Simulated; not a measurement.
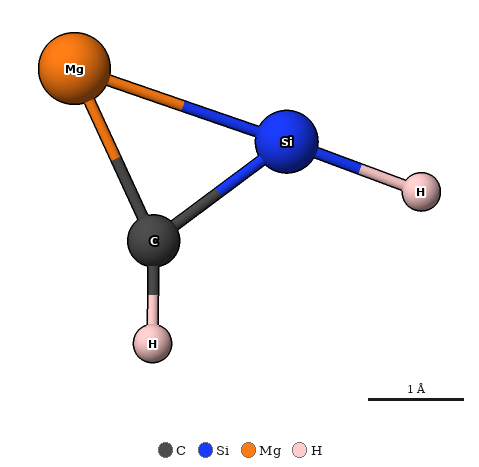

Fig. 1: The structure (ball-and-stick view, seen on its broad side). Sticks mark near contacts. Bond lengths as drawn: C–H 1.09 Å, C–Mg 2.00 Å, C–Si 1.77 Å, H–Si 1.52 Å and Mg–Si 2.37 Å.

# Single-point calculation of CH2MgSi

- system: CH2MgSi
- method: RKS PBE0-D4/def2-TZVPP

The geometry was changed on purpose from one at this level: PBE0-D4/def2-TZVP.

Output
```
Functional definition: PBE0
  name "PBE0"
  cite "Adamo & Barone, J. Chem. Phys. 110, 6158 (1999) doi:10.1063/1.478522"
  cite "Perdew, Burke & Ernzerhof, Phys. Rev. Lett. 77, 3865 (1996) doi:10.1103/PhysRevLett.77.3865"
  parent pbe
  parameter a = 0.25
  parameter kappa = 0.804
  parameter beta = 0.06672455060314922
  exchange = (1 - a)*pbe_x(kappa = kappa, mu = beta*pi^2/3) + a*exact_x
  correlation = pbe_c(beta = beta)
877 factors; their error is unknown
mean field evaluation 1: about -14367.1211 eV, gradient 7.2e1 eV
mean field evaluation 2: about -14303.5053 eV, gradient 1.2e2 eV
mean field evaluation 4: about -14380.9960 eV, gradient 7.7e0 eV
mean field evaluation 8: about -14381.1793 eV, gradient 1.3e-1 eV
mean field evaluation 16: about -14381.2185 eV, gradient 3.5e-4 eV
mean field -14381.21845957 eV, -528.5000304492 hartree, gradient 2.2e-5 eV, S^2 0.000000; 0 other end points of the search recorded, 0 dependent functions left out
reference -14381.21848887 eV, -528.5000315261 hartree; 17, 17 occupied and 116, 116 virtual orbitals, 877 factors
Total energy: -14381.30687434 eV, -528.5032796320 hartree
```

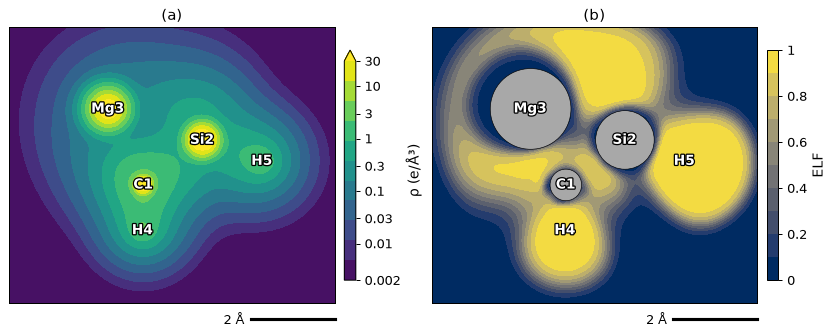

Fig. 2: (a) total electron density; (b) electron localisation function on the molecular plane. Grey discs, where drawn, cover atomic cores. C–Si (1.77 Å): ρ is about 1 e/Å³ halfway; the ELF peaks at about 0.90 between the atoms, as expected for localised, shared-pair bonding. C–Mg (2.00 Å): ρ is about 0.49 e/Å³ halfway; the ELF peaks at about 0.85 in the valence shell of C, 0.7 Å from its nucleus, and is about 0.50 at the midpoint. Mg–Si (2.37 Å): ρ is about 0.29 e/Å³ halfway; the ELF is about 0.30 at the midpoint. C–H (1.09 Å): ρ is about 2 e/Å³ halfway; the ELF climbs to about 1 towards the hydrogen, as it does in any bond to H (a covalent bond by its length). Si–H (1.52 Å): ρ at the midpoint is about 0.76 e/Å³; the ELF climbs to about 1 towards the hydrogen.

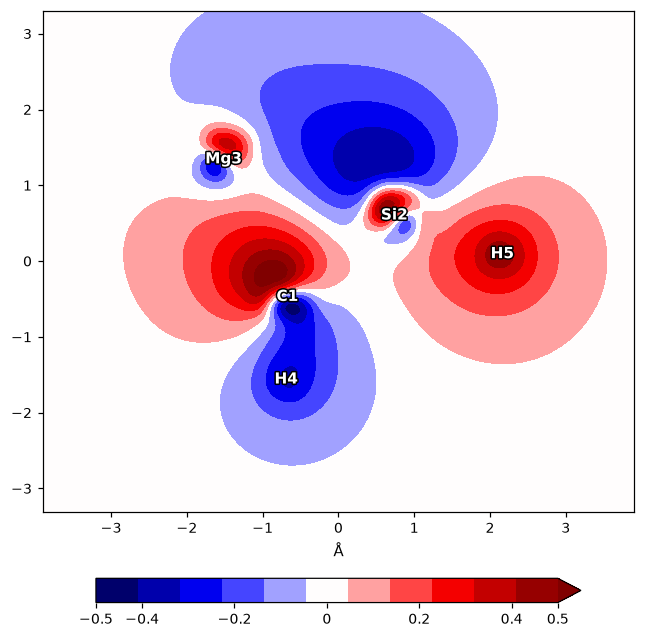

Fig. 3: One frontier orbital on the molecular plane (values in Å⁻³ᐟ²; the overall sign is arbitrary). The HOMO, at −5.74 eV. Its weight (Hirshfeld) is mainly on Si2 (45 %), C1 (20 %), Mg3 (20 %) and H5 (10 %); it is symmetric in the molecular plane (σ or in-plane lone-pair type).

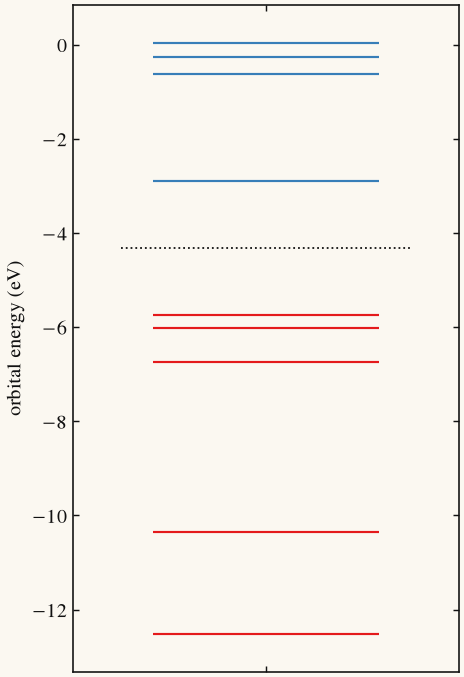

Fig. 4: Orbital energies near the frontier; the dotted line parts filled from empty levels, and levels within 0.02 eV of each other stand side by side. Highest filled −5.74 eV, lowest empty −2.91 eV, 2.83 eV apart.

The run was set up as follows.

The input
```yaml
crystal:
  periodic: [false, false, false]
  atoms:
    - {symbol: C, position_ang: [-0.533616, -0.622030, -0.115436]}
    - {symbol: Si, position_ang: [0.657531, 0.661763, 0.163638]}
    - {symbol: Mg, position_ang: [0.964255, -1.609530, 0.770145]}
    - {symbol: H, position_ang: [-1.515550, -0.535676, -0.580650]}
    - {symbol: H, position_ang: [0.427380, 2.105475, -0.237697]}
basis:
  gaussian: {orbitals: def2-TZVPP}
hamiltonian: {xc: pbe0, dispersion: d4}
output: {orbitals: {seedname: orbitals}}
```

Launch command:
```bash
dft run in.yaml --threads 2 --pin off --events-out ev --progress --plain --max-ram 4352MiB
```

Results in brief

- outcome: converged
- total energy: −14381.3069 eV
- mean-field energy: −14381.2185 eV
- dispersion energy: −0.0884 eV
- SCF solution under orbital rotations: stable
- HOMO: −5.74 eV
- LUMO: −2.91 eV
- hardware: 2 threads of Arm Neoverse V2, 23 GiB of memory available, shared host
- wall time: 1.6 s (CPU time 2.9 s)
- peak memory: 0.22 GiB
